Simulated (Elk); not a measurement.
# Li2CoCl4: spin-resolved bands and density of states

Wanted: the exchange-split electronic structure of Li2CoCl4.

Method: PBE with U = 3.50 eV on Co d; all-electron APW+lo, Dirac cores, scalar-relativistic bands, in Elk 11.2.3 (patched build).

## Step 1: The starting structure

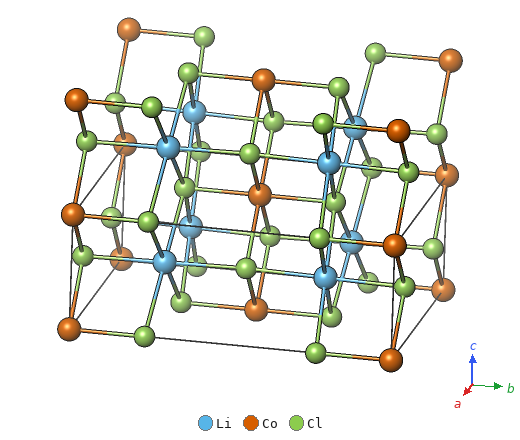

The cell as given, slightly off an axis (lithium blue, cobalt orange, chlorine green). 1×1×2 cells are drawn. This picture shows the conventional cell, with its axes. Some periodic images of atoms are drawn too.

The cell comes from a database of computed structures and need not be the stable phase.

## Step 2: Ground-state run

Bands and densities of states are read from a converged potential, so the magnetic state comes first.

This is the lowest of the starts that converged (ferro +).

Moments are seeded by fields in the spheres (the last three columns under atoms), set against the wanted direction and reduced each loop.

elk.in

```
tasks
  0

xctype
  20

rgkmax
  7.0

nempty
  8

swidth
  0.001837

reducebf
  0.6

epsengy
  1e-05

maxscl
  100

lmaxi
  3

lmaxo
  10

lmaxapw
  10

spinpol
  .true.

sppath
  './'

avec
  6.83933787289 -9.28907705910 0.00000000000
  6.83933787289 9.28907705910 0.00000000000
  0.00000000000 0.00000000000 6.78313428100

atoms
  3
  'Li.in'
  2
  0.5000000000 0.0000000000 0.5000000000   0.000000 0.000000 0.000000
  0.0000000000 0.5000000000 0.5000000000   0.000000 0.000000 0.000000
  'Co.in'
  1
  0.0000000000 0.0000000000 0.0000000000   0.000000 0.000000 -0.300000
  'Cl.in'
  4
  0.7713001700 0.7713001700 0.5000000000   0.000000 0.000000 0.000000
  0.7664696000 0.2335304000 0.0000000000   0.000000 0.000000 0.000000
  0.2286998300 0.2286998300 0.5000000000   0.000000 0.000000 0.000000
  0.2335304000 0.7664696000 0.0000000000   0.000000 0.000000 0.000000

ngridk
  6 6 6

dft+u
  1 1
  2 2 0.128623 0.000000
```

Launch:

```bash
$ OMP_NUM_THREADS=4 elk
```

Numbers of over 12 decimals in the logs are rounded to 6 here.

The log of the run:

```text
Warning(init1): few empty states an atom for a second variation :    8.000000000
 they are its basis, with spin, DFT+U, afieldc (12 by default), in Hartree-Fock and RDMFT; 30 and more for pressures
Warning(gndstate): core states of species 2 leak from the muffin-tin :   0.1061887297E-02

--- INFO.OUT ---
┌─────────────────────────┐
│ Elk code version 11.2.3 │
└─────────────────────────┘

All units are atomic (Hartree, Bohr, etc.)

┌─────────────────────────────────────────────────┐
│ Ground-state run starting from atomic densities │
└─────────────────────────────────────────────────┘

Lattice vectors :
   6.839337873      -9.289077059       0.000000000
   6.839337873       9.289077059       0.000000000
   0.000000000       0.000000000       6.783134281

Species : 1 (Li)
 parameters loaded from : Li.in
 name : lithium
 nuclear charge    :   -3.000000000
 electronic charge :    3.000000000
 atomic mass :    12652.66898
 muffin-tin radius :    1.800000000
 number of radial points in muffin-tin :    593
 inner part over the whole radius :   0.9806707936E-02
 number on inner part of muffin-tin    :    401
 approximate nuclear radius :   0.4000070961E-04
 number of mesh points to nuclear radius :    148
 atomic positions (lattice), magnetic fields (Cartesian) :
  1 :   0.50000000  0.00000000  0.50000000    0.00000000  0.00000000  0.00000000
  2 :   0.00000000  0.50000000  0.50000000    0.00000000  0.00000000  0.00000000

Species : 2 (Co)
 parameters loaded from : Co.in
 name : cobalt
 nuclear charge    :   -27.00000000
 electronic charge :    27.00000000
 atomic mass :    107428.6517
 muffin-tin radius :    2.237511528
 number of radial points in muffin-tin :    993
 inner part over the whole radius :   0.9890610007E-02
 number on inner part of muffin-tin    :    699
 approximate nuclear radius :   0.7243775530E-04
 number of mesh points to nuclear radius :    335
 atomic positions (lattice), magnetic fields (Cartesian) :
  1 :   0.00000000  0.00000000  0.00000000    0.00000000  0.00000000 -0.30000000

Species : 3 (Cl)
 parameters loaded from : Cl.in
 name : chlorine
 nuclear charge    :   -17.00000000
 electronic charge :    17.00000000
 atomic mass :    64626.86550
 muffin-tin radius :    2.051052234
 number of radial points in muffin-tin :    793
 inner part over the whole radius :   0.9819045439E-02
 number on inner part of muffin-tin    :    553
 approximate nuclear radius :   0.6305718926E-04
 number of mesh points to nuclear radius :    254
 atomic positions (lattice), magnetic fields (Cartesian) :
  1 :  -0.22869983 -0.22869983  0.50000000    0.00000000  0.00000000  0.00000000
  2 :  -0.23353040  0.23353040  0.00000000    0.00000000  0.00000000  0.00000000
  3 :   0.22869983  0.22869983  0.50000000    0.00000000  0.00000000  0.00000000
  4 :   0.23353040 -0.23353040  0.00000000    0.00000000  0.00000000  0.00000000

Total number of atoms per unit cell :    7
Total muffin-tin volume :    240.3511003
 ratio of muffin-tin to unit cell volume :   0.2788682554

Spin treatment :
 spin-polarised
 global magnetic field (Cartesian) :    0.000000000       0.000000000       0.000000000
 collinear magnetisation in z-direction

Number of Bravais lattice symmetries :    8
Number of crystal symmetries         :    8
Crystal has inversion symmetry
Real symmetric eigensolver will be used

k-point grid :      6     6     6
k-point offset :    0.000000000       0.000000000       0.000000000
k-point set is reduced with full crystal symmetry group
Total number of k-points :       52

Muffin-tin radius times maximum |G+k| :    7.000000000
 using average radius
Maximum |G+k| for APW functions       :    3.489600873
Maximum (1/2)|G+k|²                   :    6.088657128
Maximum |G| for potential and density :    12.00000000
Constant for pseudocharge density :    7
 order of it for each species :   14  14  14
 order of it for pair densities of each species (exact exchange by exxq0 0: 18) :    7  12  10
Radial integration step length :    1

G-vector grid sizes :     45    45    27
Number of G-vectors :    25085

Maximum angular momentum used for
 APW functions            :   10
 outer part of muffin-tin :   10
 inner part of muffin-tin :    3

Number of empty states         :     56
Total number of valence states :    162
Total number of core states    :     52

Third-order local-orbitals added for an l without core states : T
Total number of local-orbitals :     60

Exchange-correlation functional :     20     0     0
 Perdew-Burke-Ernzerhof, Phys. Rev. Lett. 77, 3865 (1996)
 gradient requirement :    1
 generalised gradient approximation (GGA)

DFT+U calculation
 fully localised limit (FLL)
 see Phys. Rev. B 52, R5467 (1995)
 species : 2 (Co), l = 2, U =   0.12862300, J =   0.00000000

Smearing type :    3
 Fermi-Dirac
Smearing width :   0.1837000000E-02
Effective electronic temperature (K) :    580.0787206

Mixing type :    3
 Broyden mixing, J. Phys. A: Math. Gen. 17, L317 (1984)

Kohn-Sham potential initialised from atomic data

┌──────────────────────────────┐
│ Self-consistent loop started │
└──────────────────────────────┘

┌─────────────────┐
│ Loop number : 1 │
└─────────────────┘

Energies :
 Fermi                       :     0.87989098519402E-02
 sum of occupied eigenvalues :     -1868.7040650411
 electron kinetic            :      3285.2249849917
 core electron kinetic       :      3058.7946453212
 Coulomb                     :     -6364.7787932458
 Coulomb potential           :     -4913.6899685704
 nuclear-nuclear             :     -427.76572221087
 electron-nuclear            :     -6969.2517232033
 Hartree                     :      1032.2386521683
 Madelung                    :     -3907.9338089606
 xc potential                :     -240.09829688740
 xc effective B-field        :    -0.140730
 external B-field            :      0.000000
 exchange                    :     -172.37096251658
 correlation                 :     -4.101479
 DFT+U                       :     0.370580
 electron entropic           :    -0.24839748093720E-02
 total energy                :     -3255.6581538291
 (external B-field energy excluded from total)

Density of states at Fermi energy :    238.9644754
 (states/Hartree/unit cell)

Estimated indirect band gap :   0.2763174055E-03
 from k-point 2 to k-point 21
Estimated direct band gap   :   0.1228307158E-02
 at k-point 41

Charges :
 core                        :    52.00000000
 valence                     :    49.00000000
 interstitial                :    10.11334167
 muffin-tins (core leakage)
  species : 1 (Li)
   atom 1                    :    2.109647003     (   0.000000000    )
   atom 2                    :    2.109647003     (   0.000000000    )
  species : 2 (Co)
   atom 1                    :    25.58040613     (  0.1061536464E-02)
  species : 3 (Cl)
   atom 1                    :    15.23255974     (  0.4644722210E-04)
   atom 2                    :    15.31091935     (  0.4652816359E-04)
   atom 3                    :    15.23255974     (  0.4644722210E-04)
   atom 4                    :    15.31091935     (  0.4652816359E-04)
 total in muffin-tins        :    90.88665833
 total calculated charge     :    100.9987492
 total charge                :    101.0000000
 error                       :   0.1250842742E-02

Moments :
 interstitial                :   0.1459993092
 muffin-tins
  species : 1 (Li)
   atom 1                    :   0.6471568760E-03
   atom 2                    :   0.6471568760E-03
  species : 2 (Co)
   atom 1                    :    2.498924006
  species : 3 (Cl)
   atom 1                    :   0.1203477218
   atom 2                    :   0.5653793444E-01
   atom 3                    :   0.1203477218
   atom 4                    :   0.5653793444E-01
 total in muffin-tins        :    2.853989632
 total moment                :    2.999988941

[... earlier loops left out ...]

┌──────────────────┐
│ Loop number : 33 │
└──────────────────┘

Energies :
 Fermi                       :     0.129019
 sum of occupied eigenvalues :     -1857.7737191950
 electron kinetic            :      3284.8607981933
 core electron kinetic       :      3057.9771449865
 Coulomb                     :     -6363.5933478599
 Coulomb potential           :     -4914.1853303664
 nuclear-nuclear             :     -427.76572221087
 electron-nuclear            :     -6966.2552618668
 Hartree                     :      1030.4276362178
 Madelung                    :     -3906.5006826767
 xc potential                :     -228.25388929462
 xc effective B-field        :    -0.195298
 external B-field            :      0.000000
 exchange                    :     -172.35145668292
 correlation                 :     -4.094776
 DFT+U                       :     0.411895
 electron entropic           :    -0.37764066764927E-08
 total energy                :     -3254.7668873004
 (external B-field energy excluded from total)

Density of states at Fermi energy :   0.6650179667E-04
 (states/Hartree/unit cell)

Estimated indirect band gap :   0.5186290475E-01
 from k-point 52 to k-point 52
Estimated direct band gap   :   0.5186290475E-01
 at k-point 52

Charges :
 core                        :    52.00000000
 valence                     :    49.00000000
 interstitial                :    10.12909822
 muffin-tins (core leakage)
  species : 1 (Li)
   atom 1                    :    2.111196261     (   0.000000000    )
   atom 2                    :    2.111196261     (   0.000000000    )
  species : 2 (Co)
   atom 1                    :    25.47602275     (  0.1061887297E-02)
  species : 3 (Cl)
   atom 1                    :    15.28374736     (  0.4692493417E-04)
   atom 2                    :    15.30249590     (  0.4704569097E-04)
   atom 3                    :    15.28374736     (  0.4692493417E-04)
   atom 4                    :    15.30249590     (  0.4704569097E-04)
 total in muffin-tins        :    90.87090178
 total calculated charge     :    100.9987480
 total charge                :    101.0000000
 error                       :   0.1252044799E-02

Moments :
 interstitial                :  -0.1335377548
 muffin-tins
  species : 1 (Li)
   atom 1                    :  -0.1280843961E-02
   atom 2                    :  -0.1280843961E-02
  species : 2 (Co)
   atom 1                    :   -2.705851762
  species : 3 (Cl)
   atom 1                    :  -0.6180935412E-01
   atom 2                    :  -0.1721462345E-01
   atom 3                    :  -0.6180935412E-01
   atom 4                    :  -0.1721462345E-01
 total in muffin-tins        :   -2.866461405
 total moment                :   -2.999999160

┌──────────────────────────────┐
│ Self-consistent loop stopped │
└──────────────────────────────┘

Warning : core states of species 2 leak from the muffin-tin :   0.1061887297E-02

Wrote STATE.OUT
```

It took 46 min on 4 threads of Intel Xeon 6975P-C (Granite Rapids), shared host; peak memory 0.76 GiB; 2.8 h of CPU time.

Spin moment in the muffin-tin sphere by atom:

| atom | spin moment in the muffin-tin sphere (μB) |
| --- | --- |
| Li1 | 0.00 |
| Li2 | 0.00 |
| Co3 | -2.71 |
| Cl4 | -0.06 |
| Cl5 | -0.02 |
| Cl6 | -0.06 |
| Cl7 | -0.02 |

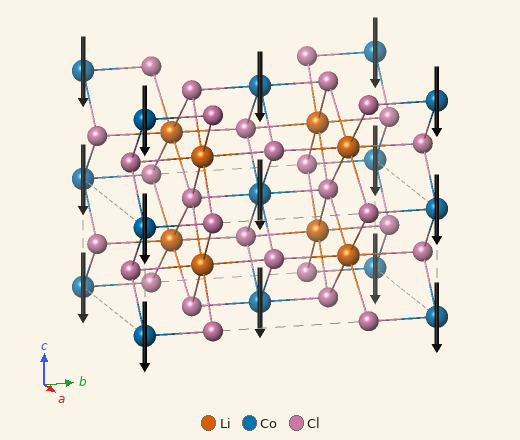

Spin moment in the muffin-tin sphere as arrows, the longest 2.71 μB. Up and down stand for the sign. Arrows give size and sign along the axis of quantisation, drawn up and down the page. 1×1×2 conventional cells are drawn. Some periodic images of atoms are drawn too.

Numbers from this step:

- density of states at the Fermi level: 2.44e-6 states/eV/cell
- moment between the spheres: -0.1335 μB
- magnetization: -3.000 μB
- final state: ferromagnetic

The seeded moments ended reversed as a whole, which leaves the pattern as it was.

## Step 3: Bands and density of states

The potential is kept. Point names follow a standard table for this cell's lattice and can differ from other conventions. The density of states is interpolated from the levels on the mesh (so its value at the Fermi level can differ from the smeared one of the ground-state run), and the bands are solved anew along a path of special points.

elk.in, as its differences from that of step 2:

```diff
@@ -1,3 +1,7 @@
 tasks
-  0
+  10
+  20
+  15
+  33
+  73
 
@@ -52,3 +56,3 @@
   1
-  0.0000000000 0.0000000000 0.0000000000   0.000000 0.000000 -0.300000
+  0.0000000000 0.0000000000 0.0000000000   0.000000 0.000000 -0.000300
   'Cl.in'
@@ -66 +70,22 @@
   2 2 0.128623 0.000000
+
+wplot
+  300 60 1
+  -0.35000 0.25000
+
+plot1d
+  7 84
+  0.00000000 0.00000000 0.00000000
+  -0.50000000 0.50000000 0.00000000
+  -0.38552612 0.61447388 0.00000000
+  0.38552612 0.38552612 0.00000000
+  0.00000000 0.00000000 0.00000000
+  0.00000000 0.00000000 0.50000000
+  0.38552612 0.38552612 0.50000000
+
+plot3d
+  0 0 0
+  1 0 0
+  0 1 0
+  0 0 1
+  31 31 18
```

Launch:

```bash
$ OMP_NUM_THREADS=4 elk
```

The log of the run:

```text
┌─────────────────────────────────┐
│ Elk code version 11.2.3 started │
└─────────────────────────────────┘

Info(readinput): the functional depends on the density's gradient
 muffin-tin radial points multiplied by    2.00000
 (not where nrmtscf is given)

┌───────────────────┐
│ Current task : 10 │
└───────────────────┘
Info(checkmt): changed muffin-tin radius of species 2 (Co) from   2.4000 to   2.2375
Info(checkmt): changed muffin-tin radius of species 3 (Cl) from   2.2000 to   2.0511

Info(writedos):
 Total density of states written to TDOS.OUT

 Partial density of states written to PDOS_Sss_Aaaaa.OUT
 for all species and atoms

 Spin-quantisation axis :    0.000000000       0.000000000       1.000000000

 Eigenvalues of a random matrix symmetrised with the site
 symmetries in the Yₗₘ basis written to ELMIREP.OUT for all
 species and atoms. Degenerate eigenvalues correspond to
 irreducible representations of each site symmetry group

 Interstitial density of states written to IDOS.OUT

 Fermi energy is at zero in plots

 DOS units are states/Hartree/unit cell

┌───────────────────┐
│ Current task : 20 │
└───────────────────┘

Info(bandstr):
 Band structure plot written to BAND.OUT

 Fermi energy is at zero in plot

 Vertex location lines written to BANDLINES.OUT

┌───────────────────┐
│ Current task : 15 │
└───────────────────┘

Warning(init1): few empty states an atom for a second variation :    8.000000000
 they are its basis, with spin, DFT+U, afieldc (12 by default), in Hartree-Fock and RDMFT; 30 and more for pressures

Info(writelsj):
 muffin-tin L, S and J expectation values written to LSJ.OUT

┌───────────────────┐
│ Current task : 33 │
└───────────────────┘

Info(rhoplot): 3D density plot written to RHO3D.OUT

┌───────────────────┐
│ Current task : 73 │
└───────────────────┘

Info(vecplot):
 3D magnetisation density written to MAG3D.OUT

┌──────────────────┐
│ Elk code stopped │
└──────────────────┘
```

Wall time 3.7 min (4 threads); peak memory 1.1 GiB.

Electronic bands along the path, in eV, zero at the Fermi level; # counts the bands kept:

| point | up #14 | up #15 | up #16 | up #17 | down #14 | down #15 | down #16 | down #17 |
| --- | --- | --- | --- | --- | --- | --- | --- | --- |
| Γ | -0.67 | 0.96 | 0.98 | 1.54 | -2.63 | -2.58 | -1.98 | -1.35 |
| Y | -1.44 | 0.98 | 1.13 | 1.53 | -3.10 | -2.80 | -2.28 | -2.01 |
| C0 | -1.26 | 0.98 | 1.10 | 1.52 | -3.08 | -2.80 | -2.04 | -2.01 |
| Σ0 | -1.26 | 0.98 | 1.10 | 1.52 | -3.08 | -2.80 | -2.04 | -2.01 |
| Γ | -0.67 | 0.96 | 0.98 | 1.54 | -2.63 | -2.58 | -1.98 | -1.35 |
| Z | -1.27 | 0.85 | 1.00 | 1.61 | -3.81 | -2.98 | -2.04 | -2.04 |
| A0 | -0.72 | 0.76 | 0.79 | 1.56 | -3.13 | -2.91 | -2.16 | -1.39 |

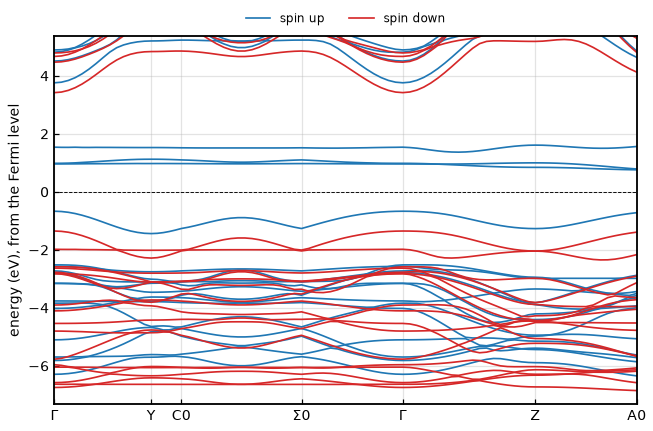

Electronic bands along the path; the two colours are the two spins.

The density of states has structure finer than the step of the table below, so its rows give means over 1 eV, whole bins alone (the curve runs from -9.52 to 6.75 eV). Peaks (eV: height): up -5.4: 6.19, -3.2: 5.47, 0.9: 8.64, 1.4: 4.82; down -6.6: 6.78, -6.2: 8.14, -6.0: 5.92, -3.0: 5.36; Li1 p up -5.4: 0.0241, -3.4: 0.0168, 5.5: 0.0664, 6.0: 0.0814; Li1 p down -3.3: 0.018, 5.9: 0.0821; Co3 d up -2.7: 1.47, -0.9: 1.90, 0.9: 7.76, 1.4: 3.98.

Table of density of states by energy, zero at the Fermi level; means over each step; 7 of 8 lines; values in states/eV/cell:

| energy (eV) | up | down | Li1 p up | Li1 p down | Co3 d up | Co3 d down | Cl4 p up |
| --- | --- | --- | --- | --- | --- | --- | --- |
| -8 | 0 | 0 | 0 | 0 | 0 | 0 | 0 |
| -7 | 0 | 1.45 | 0 | 0.00138 | 0 | 0.942 | 1.5e-6 |
| -6 | 1.80 | 3.86 | 0.00342 | 0.00324 | 0.135 | 2.06 | 0.200 |
| -5 | 3.20 | 2.84 | 0.0100 | 0.00691 | 0.460 | 0.800 | 0.376 |
| -4 | 3.71 | 3.54 | 0.0115 | 0.0129 | 0.266 | 0.564 | 0.516 |
| -3 | 4.27 | 3.35 | 0.00951 | 0.0104 | 0.853 | 0.121 | 0.621 |
| -2 | 0.0274 | 1.76 | 2.5e-5 | 4.7e-4 | 0.00890 | 0.444 | 0.00422 |
| -1 | 1.000 | 0.203 | 2.8e-4 | 4.4e-5 | 0.487 | 0.0633 | 0.0745 |
| 0 | 0 | 0 | 0 | 0 | 0 | 0 | 0 |
| 1 | 2.74 | 0 | 9.8e-4 | 0 | 2.41 | 0 | 0.0510 |
| 2 | 0.255 | 0 | 3.9e-5 | 0 | 0.213 | 0 | 0.0142 |
| 3 | 0 | 1.9e-4 | 0 | 0 | 0 | 0 | 0 |
| 4 | 0.0397 | 0.182 | 6.6e-5 | 3.5e-4 | 2.2e-4 | 7.4e-4 | 7.5e-4 |
| 5 | 1.31 | 1.59 | 0.0263 | 0.0272 | 0.00743 | 0.00477 | 0.0260 |
| 6 | 2.40 | 2.11 | 0.0643 | 0.0605 | 0.0151 | 0.00660 | 0.0415 |

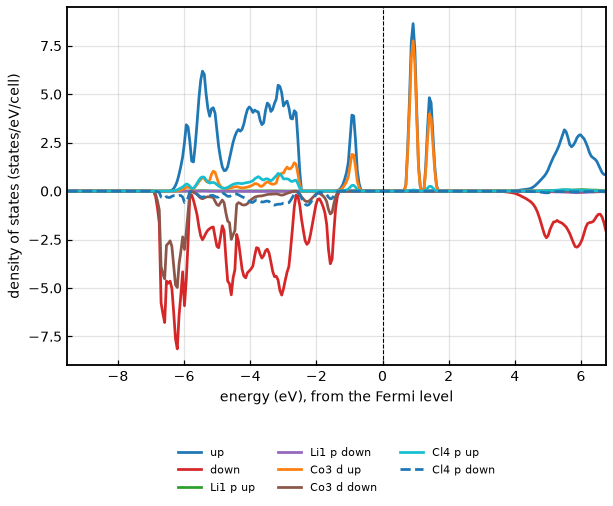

Density of states against energy. Down spins are drawn negative.

## Step 4: Summary of results

| Quantity | Value |
| --- | --- |
| state | ferromagnetic |
| largest moment | 2.71 μB |

Right at the Fermi level (the table gives means over its steps) the density of states is 0 states/eV a cell for spin up and 0 for spin down: a gap in both channels. Within the window shown, the centres of the Co3 d states of the two spins lie 4.4 eV apart, a rough measure of the splitting of the spins, to which the U adds. The state is the lowest of the starts that converged; no opposed start was among them. These are Kohn–Sham levels without spin–orbit coupling. Under a U a part-filled d shell can order its orbitals; no such lower state was searched for, and the cell's symmetry can forbid it.

[Logs and program files are shortened in this print: banners, set-up blocks, solver, clock and traceback lines can be left out without a mark of their own.]

[Logs are printed without paths, hosts, clocks, repeated set-up lines and the standing remarks that a program may print on its own settings, such as how far it seeks lower states.]

[Hosts, paths, dates, database ids (printed as entryN), source tags and the programs' standing remarks are cut or masked in the printed files.]

[Where a cell is said to come from a database of computed structures, the database is the Materials Project.]
